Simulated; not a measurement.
# Quasiparticle gap of GeSe (Pnma), part 2 of 2

How far does one-shot GW move the HSE06 gap of GeSe (Pnma)?

HSE06, then G0W0 on it, plane waves, PAW. Known limits of the many-body steps: finite bands, screening cutoff and k mesh; no spin-orbit coupling in G0W0.

So far. Step 2 (The starting point: HSE06): Over mesh and listed points the gap is 1.128 eV, from k = (0.000, 0.000, 0.333) to k = Γ. The least direct gap found is 1.244 eV, at k = Γ. On the 2×4×4 mesh alone the same run gives 1.244 eV, so that mesh misses an edge of HSE06: 1.244 − 1.128 = +0.116 eV.

The database entry behind the starting cell differs from later determinations by our own check (about 0.3 % short), so it need not match the best structure at ambient conditions.

In doubt: masses and optical values from hybrid runs of this build are listed as unsure (step 3), which bears on the screening that GW takes from such a start.

### Step 3. One-shot GW

G0W0 replaces the xc potential by a self-energy built once from the orbitals of the start. Levels are corrected in the window of bands that the input names, at points of the mesh.

This step: G0W0 on HSE06, plane waves, PAW.

Contents of input.yaml:

```yaml
crystal:
  lattice:
    - [10.79, 0.0, 0.0]
    - [0.0, 3.82, 0.0]
    - [0.0, 0.0, 4.38]
  atoms:
    - { symbol: Ge, position: [0.121, 0.75, 0.894] }
    - { symbol: Ge, position: [0.621, 0.75, 0.606] }
    - { symbol: Ge, position: [0.379, 0.25, 0.394] }
    - { symbol: Ge, position: [0.879, 0.25, 0.106] }
    - { symbol: Se, position: [0.852, 0.75, 0.497] }
    - { symbol: Se, position: [0.352, 0.75, 0.003] }
    - { symbol: Se, position: [0.648, 0.25, 0.997] }
    - { symbol: Se, position: [0.148, 0.25, 0.503] }
kpoints:
  mp_grid: { grid: [2, 4, 4] }
hamiltonian:
  xc: hse06
scf:
  occupations: { method: fixed }
gw:
  n_empty_bands: 1073
  ecut_chi: 190.0
  qp_bands: [v2, c2]
  qp_kpoints: band_edges
  screening: { model: contour_deformation }
```

On the command line:

```sh
$ dft run input.yaml --threads 3 --pin off --max-ram 92160MiB --backend cuda --events-out ev --progress --plain --runs-dir out --devices 1 --max-vram 13GiB  # rebuilt from the run's record
```

Numbers of over 12 decimals in the logs are rounded to 6 here.

Output:

```text
GPUs: using 1 of 1 available (devices: 1).
[...]
GPU FFT provider: cuFFT
GPU libraries: cuBLAS 13.8.2, cuFFT 12.4.0, cuSOLVER 12.3.4
Crystal: 8 atoms, lattice volume = 180.534 Å³
Basis set: ecut = 420 eV, 3547 PW (Γ)
Bands: 72, of which v1, the nominal top of the filled ones, is band 60 counted from 1 (59 counted from 0)
Symmetry: 8 space group operations
[...]
k-points: 18 of 32
[...]
GPU buffer pool allocated for 60750 grid points (all kernels)
[...]
SCF iter   1: F=—  HF=-39057.958471 eV  |F-HF|=—  |Δ(HF+E_count)|=         —  Δρ=1.29e-3  dr2=3.60e-3  ethr=1.77e-3  ⟨swp⟩=5.9  Hψ=5031  notcnv=0
[...]
SCF iter   4: F=-39057.960041 eV  HF=-39057.960030 eV  |F-HF|=1.11e-5  |Δ(HF+E_count)|=   1.63e-4  Δρ=1.59e-4  dr2=3.77e-5  ethr=9.05e-8  ⟨swp⟩=3.0  Hψ=3770  notcnv=0
SCF 1 stopped early in 4 iterations: F = -39057.960041 eV  dr2 = 3.77e-5
[...]
GPU FFT provider: cuFFT
GPU libraries: cuBLAS 13.8.2, cuFFT 12.4.0, cuSOLVER 12.3.4
[...]
GPU buffer pool allocated for 60750 grid points (all kernels)
[...]
Frozen-core exchange: fock
SCF iter   1: F=—  HF=-39067.006549 eV  |F-HF|=—  |Δ(HF+E_count)|=         —  Δρ=8.94e-3  dr2=7.73e-2  ethr=3.14e-7  ⟨swp⟩=8.1  Hψ=6837  notcnv=0
[...]
SCF iter   7: F=-39066.971922 eV  HF=-39066.971922 eV  |F-HF|=2.13e-7  |Δ(HF+E_count)|=   1.17e-5  Δρ=2.27e-5  dr2=4.22e-6  ethr=2.63e-8  ⟨swp⟩=3.0  Hψ=3327  notcnv=0
SCF 2 stopped early in 7 iterations: F = -39066.971922 eV  dr2 = 4.22e-6
hybrid outer 1: dexx = +3.710e-2 eV, tail = 3.48e-4 eV
GPU FFT provider: cuFFT
GPU libraries: cuBLAS 13.8.2, cuFFT 12.4.0, cuSOLVER 12.3.4
GPU buffer pool allocated for 60750 grid points (all kernels)
[...]
Frozen-core exchange: fock
SCF iter   1: F=—  HF=-39066.972648 eV  |F-HF|=—  |Δ(HF+E_count)|=         —  Δρ=7.44e-5  dr2=9.81e-6  ethr=1.45e-6  ⟨swp⟩=2.9  Hψ=2916  notcnv=0
[...]
SCF iter   5: F=-39066.972655 eV  HF=-39066.972656 eV  |F-HF|=6.21e-8  |Δ(HF+E_count)|=   5.95e-7  Δρ=3.62e-6  dr2=4.51e-8  ethr=1.08e-10  ⟨swp⟩=4.9  Hψ=3789  notcnv=0  defer=6
SCF 3 converged in 5 iterations: F = -39066.972655 eV  dr2 = 4.51e-8
[...]
NSCF: frozen V_eff on 18 k-points
Exchange-term sweep: 0 of 18 (spin, k) points
Exchange-term sweep: 1 of 18 (spin, k) points
Exchange-term sweep: 2 of 18 (spin, k) points
Exchange-term sweep: 3 of 18 (spin, k) points
Exchange-term sweep: 4 of 18 (spin, k) points
Exchange-term sweep: 5 of 18 (spin, k) points
Exchange-term sweep: 6 of 18 (spin, k) points
Exchange-term sweep: 7 of 18 (spin, k) points
Exchange-term sweep: 8 of 18 (spin, k) points
Exchange-term sweep: 9 of 18 (spin, k) points
Exchange-term sweep: 10 of 18 (spin, k) points
Exchange-term sweep: 11 of 18 (spin, k) points
Exchange-term sweep: 12 of 18 (spin, k) points
Exchange-term sweep: 13 of 18 (spin, k) points
Exchange-term sweep: 14 of 18 (spin, k) points
Exchange-term sweep: 15 of 18 (spin, k) points
Exchange-term sweep: 16 of 18 (spin, k) points
Exchange-term sweep: 17 of 18 (spin, k) points
Exchange-term sweep: 18 of 18 (spin, k) points
G₀W₀ screening: q 1/18
[... further progress lines ...]
[...]
Free energy (F): -39066.972655 eV
Frozen-core exchange: fock
[...]
Internal energy: -39066.972655 eV  (E = F + TS)
E sigma→0 (E₀):  -39066.972655 eV
Fermi energy:    8.459093 eV
[...]
--- Band table (eV; the first three rows and the last of 18) ---
  k-point 0: bands = [... 56 lower, 7.0264, 7.3243, 7.5992, 8.4591, 9.7028, 11.7912, 11.9261, 12.0390, ... 1 higher]
  k-point 1: bands = [... 56 lower, 6.9684, 7.4694, 8.1891, 8.3467, 10.1461, 10.6622, 11.2491, 11.6031, ... 1 higher]
  k-point 2: bands = [... 56 lower, 7.5773, 7.5773, 8.2247, 8.2247, 10.4321, 10.4321, 11.2495, 11.2495, ... 1 higher]
  k-point 17: bands = [... 56 lower, 6.8534, 6.8534, 6.8534, 6.8534, 11.7365, 11.7365, 11.7365, 11.7365, ... 1 higher]
  guard bands above this table: 7 of the run's 72 bands. The solve was not asked for them (output.publish_guard_bands: true or output.eigenvalues: true publishes all)
--- G₀W₀: contour deformation, 7 samples at zero and on the imaginary axis and 1 off it, 32 q-points, 1073 empty bands' worth ---
  eigenvalues of the whole cell's RPA ε∞ on this k-mesh (on a slab, of 1 + 4πα/V) = 10.4666, 11.0621, 14.1420; static W/v taken at q = 0 is 0.086447
  bands read: the sum over 1133 bands ends inside a degenerate multiplet in 14 slots, whose members it reads at an even weight; the widest, k=15: bands 1133 to 1136 (counted from 1) at 1/4 each
  gw.qp_kpoints: band_edges: 10 of 18 stored k-points solved, in 1 pass; an edge of the gap read off the rows below is read off those points alone
    valence top: of the k-points left out ik 10 came nearest to being solved in a further pass, in band 60 (counted from 1, as in the quasiparticle table): it holds the edge there only if its correction is more favourable than any solved in that band by at least 0.569 eV; those differ by 0.044 eV
    conduction bottom: of the k-points left out ik 7 came nearest to being solved in a further pass, in band 62 (counted from 1, as in the quasiparticle table): it holds the edge there only if its correction is more favourable than any solved in that band by at least 0.837 eV; those differ by 0.060 eV
    ik  band        ε_KS         Σx   Σc(E_QP)       V_xc       Z   E_QP_lin       E_QP  E_QP is
     0    59      7.5992   -16.3294     1.2669   -14.7802  0.7708     7.3157     7.3169  root
     0    60      8.4591   -16.5195     0.8102   -15.3969  0.7793     8.1455     8.1466  root
     0    61      9.7028    -8.3782    -3.5571   -11.7468  0.7955     9.5146     9.5143  root
     0    62     11.7912    -7.4177    -4.0411   -11.2146  0.7888    11.5478    11.5470  root
     1    59      8.1891   -16.5942     0.8491   -15.4448  0.7784     7.8878     7.8888  root
     1    60      8.3467   -16.4308     0.7038   -15.4137  0.7795     8.0323     8.0333  root
     1    61     10.1461    -8.3999    -3.6779   -11.8864  0.7938     9.9551     9.9547  root
     1    62     10.6622    -9.1153    -3.8063   -12.7328  0.7935    10.4738    10.4735  root
     2    59      8.2247   -15.8793     0.4764   -15.0906  0.7825     7.9113     7.9123  root
     2    60      8.2247   -15.8793     0.4764   -15.0906  0.7825     7.9113     7.9123  root
     2    61     10.4321    -9.4022    -3.5965   -12.8064  0.7930    10.2400    10.2397  root
     2    62     10.4321    -9.4022    -3.5965   -12.8064  0.7930    10.2400    10.2397  root
     3    59      7.7187   -15.8578     0.9763   -14.5687  0.7748     7.4047     7.4060  root
     3    60      7.9685   -16.2072     0.7557   -15.1208  0.7785     7.6365     7.6377  root
     3    61     10.2110    -8.3902    -3.7480   -11.9403  0.7936    10.0135    10.0131  root
     3    62     10.2564    -8.4483    -3.6675   -11.9265  0.7938    10.0674    10.0671  root
     4    59      7.4130   -15.9301     1.0939   -14.5408  0.7719     7.1163     7.1176  root
     4    60      7.8131   -16.0690     0.9256   -14.8329  0.7763     7.5014     7.5026  root
     4    61     10.1269    -9.0470    -3.6799   -12.5443  0.7948     9.9447     9.9443  root
     4    62     10.7832    -8.3046    -3.8129   -11.9205  0.7901    10.5866    10.5861  root
     6    59      7.2268   -16.0527     1.0677   -14.6984  0.7725     6.9391     6.9403  root
     6    60      7.2268   -16.0527     1.0677   -14.6984  0.7725     6.9391     6.9403  root
     6    61     10.2116    -8.0187    -3.6402   -11.4632  0.7952    10.0163    10.0159  root
     6    62     10.2116    -8.0187    -3.6402   -11.4632  0.7952    10.0163    10.0159  root
     9    59      8.0908   -16.5453     1.0181   -15.2302  0.7758     7.7927     7.7938  root
     9    60      8.0908   -16.5453     1.0181   -15.2302  0.7758     7.7927     7.7938  root
     9    61     11.5034    -7.3696    -4.0321   -11.1641  0.7913    11.2666    11.2659  root
     9    62     11.5034    -7.3696    -4.0321   -11.1641  0.7913    11.2666    11.2659  root
    11    59      8.1306   -15.9378     0.4653   -15.1575  0.7823     7.8145     7.8156  root
    11    60      8.1306   -15.9378     0.4653   -15.1575  0.7823     7.8145     7.8156  root
    11    61     10.4660    -9.4847    -3.5492   -12.8494  0.7918    10.2818    10.2815  root
    11    62     10.4660    -9.4847    -3.5492   -12.8494  0.7918    10.2818    10.2815  root
    12    59      8.0076   -16.4076     0.9047   -15.1905  0.7776     7.6940     7.6951  root
    12    60      8.0076   -16.4076     0.9047   -15.1905  0.7776     7.6940     7.6951  root
    12    61     10.6493    -8.8154    -3.7380   -12.3584  0.7903    10.4547    10.4543  root
    12    62     10.6493    -8.8154    -3.7380   -12.3584  0.7903    10.4547    10.4543  root
    15    59      6.8213   -15.5296     1.1201   -14.1229  0.7693     6.5336     6.5348  root
    15    60      6.8213   -15.5296     1.1201   -14.1229  0.7693     6.5336     6.5348  root
    15    61     10.5956    -8.9540    -3.7297   -12.4853  0.7915    10.3977    10.3973  root
    15    62     10.5956    -8.9540    -3.7297   -12.4853  0.7915    10.3977    10.3973  root
```

Elapsed: 7.8 min, on 1 × NVIDIA H100 80GB HBM3 (shared by 6 runs) with 3 threads of AMD EPYC 7R13 (Zen 3), shared host; peak memory 6 GiB; 11 min of CPU time.

This step gave:

```
bands summed                                    : 1133
RPA ε∞ on this mesh (eigenvalues)               : 10.47, 11.06, 14.14
plane waves in the screening matrix             : 1077
q-points in the mesh                            : 32
G0W0 gap over the corrected points              : 1.368 eV
k of the valence top                            : 0, 0, 0
k of the conduction bottom                      : 0, 0, 0
starting gap on the mesh                        : 1.244 eV
Z at the valence top                            : 0.7793
Z at the conduction bottom                      : 0.7955
least direct G0W0 gap over the corrected points : 1.368 eV
```

Over 10 of 18 irreducible mesh points the G0W0 gap is 1.368 eV, direct, at k = Γ. The HSE06 gap of this run on the mesh is 1.244 eV. The two states that bound the G0W0 gap lie that far apart at the start, so the correction of the gap is 1.368 − 1.244 = +0.124 eV.

Labels follow the order of the start: v1 is the top filled band, c1 the lowest empty one; levels that stay degenerate share a row, the window can cut a multiplet, doubted levels are not marked in this list, bands outside the window were not corrected, and the list may be a part of the corrected levels. Levels before and after the correction, in eV, zero at the valence-band top of each column:

```csv
,conduction bottom,valence top
HSE06,1.24,0.00
G0W0,1.37,0.00
```

```csv
,level,occupation,energy (eV)
HSE06,Γ v2,2,-0.860
HSE06,Γ v1,2,0.000
HSE06,Γ c1,0,1.244
HSE06,Γ c2,0,3.332
G0W0,Γ v2,2,-0.830
G0W0,Γ v1,2,0.000
G0W0,Γ c1,0,1.368
G0W0,Γ c2,0,3.400
```

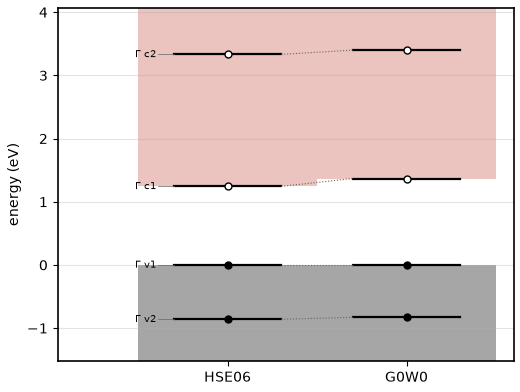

Levels before and after the correction. Shaded: valence and conduction bands. Filled marks are occupied levels, open marks empty ones.

The parts of the quasiparticle energy for the two states that bound the G0W0 gap, in eV on the run's own scale (QP = start + Σx + Σc − Vxc, with Σc at the quasiparticle energy):

```csv
edge,k,band,start,Σx,Σc,Vxc,Z,QP
valence top,Γ,60,8.459,−16.520,0.810,−15.397,0.779,8.147
conduction bottom,Γ,61,9.703,−8.378,−3.557,−11.747,0.795,9.514
```

For a hybrid start, Vxc holds its share of exact exchange.

### Step 4. The runs together

Each gap is the least one over the points named; times are wall times on shared hosts, not benchmarks. A G0W0 time includes the run's own self-consistent start. Runs with listed points see these and the mesh alone, so an edge that moves elsewhere is missed.

```csv
level,mesh,"files, cutoff","bands summed, screening",points,gap (eV),valence top,conduction bottom,least direct gap (eV),time
HSE06,2×4×4,"soft_2 PAW, 420 eV",-,mesh and listed points,1.128,"(0.000, 0.000, 0.333)",Γ,1.244,39 s
G0W0@HSE06,2×4×4,"soft_2 PAW, 420 eV","1133, 190 eV",10 of 18 irreducible mesh points,1.368,Γ,Γ,1.368,7.8 min
```

### Step 5. Summary of results

- HSE06 gap over mesh and listed points: 1.128 eV, from k = (0.000, 0.000, 0.333) to k = Γ
- G0W0@HSE06 gap over 10 of 18 irreducible mesh points: 1.368 eV, direct, at k = Γ
- GW settings: 2×4×4 mesh, 1073 empty bands, screening to 190 eV
- known limits: finite bands, screening cutoff and k mesh; no spin-orbit coupling in G0W0

In words: Over 10 of 18 irreducible mesh points the G0W0 gap is 1.368 eV, direct, at k = Γ. The HSE06 gap of this run on the mesh is 1.244 eV. The two states that bound the G0W0 gap lie that far apart at the start, so the correction of the gap is 1.368 − 1.244 = +0.124 eV. The valence state moves by 8.147 − 8.459 = −0.312 eV and the conduction state by 9.514 − 9.703 = −0.189 eV, on the run's own scale; how far single levels stand from their limit in bands is not shown. Over mesh and listed points, HSE06 puts the valence top at k = (0.000, 0.000, 0.333), where no G0W0 correction was computed. The G0W0 gap over the whole zone is therefore not known from this run; at its settings it can only be equal to or under the 1.368 eV found, and no correction is carried over from another point. For the start itself the gap is 1.128 eV over mesh and listed points and 1.244 eV on the mesh of the G0W0 run. No second run with other bands and screening cutoff is shown, so the distance to the basis limit is not known. On another start, G0W0@PBE runs of this series (2×4×4 mesh, soft_2 PAW; not shown as steps) give 0.966 eV with 236 bands and 57 eV, 1.098 eV with 558 bands and 114 eV and 1.167 eV with 1133 bands and 190 eV. G0W0 on other starts in this series, not shown as steps and not all at these settings: 1.167 eV on PBE (2×4×4, soft_2 PAW, 1133 bands, 190 eV) and 1.155 eV on PBEsol (2×4×4, soft_2 PAW, 1133 bands, 190 eV). Two runs of this series at another level, not shown as steps, test spin-orbit coupling. PBE+SOC against PBE: 0.613 − 0.636 = −0.023 eV, with the same mesh, set of files (read in its fully relativistic form for the spin-orbit run) and cutoff, and both edges at the same k points. The spin-orbit run sees mesh and listed points alone, so its gap is an upper bound: the coupling can move an edge off these points, and the change over the zone, its sign included where it is small, is not known. What spin-orbit coupling does to the G0W0 levels was not computed, so no sum with the G0W0 gap is formed. The G0W0 runs are scalar-relativistic. No pair of G0W0 runs that differ in the mesh alone is shown (2×4×4 is a supercell whose nearest images lie 15 Å apart), so the error from the mesh is not known here. G0W0 is shown with one set of atomic data (soft_2 PAW), so the error from the files is not known here.

[Paths, hosts, dates, memory and timing lines, banners, echoed tables and standing remarks are left out of the program output.]

[Logs are printed without paths, hosts, clocks, repeated set-up lines and the standing remarks that a program may print on its own settings, such as how far it seeks lower states.]

[Runs of the session that timed out or met a known fault of the program may be left out.]

[Cells called generated may have been cut or substituted from an entry of the Crystallography Open Database or the Materials Project.]

[Hosts, paths, dates, database ids (printed as entryN), source tags and the programs' standing remarks are cut or masked in the printed files.]

[Where an RPA ε∞ is given, it is that of the G0W0 mesh and is not shown converged in it. Names of k-points follow the symmetry that the program found, which can be lower than the space group named. Band edges on a path are those of the sampled points; other points can move an edge, and change direct to indirect where valleys lie close.]

[Hybrid gaps are those of their k-mesh and are not shown converged in it.]
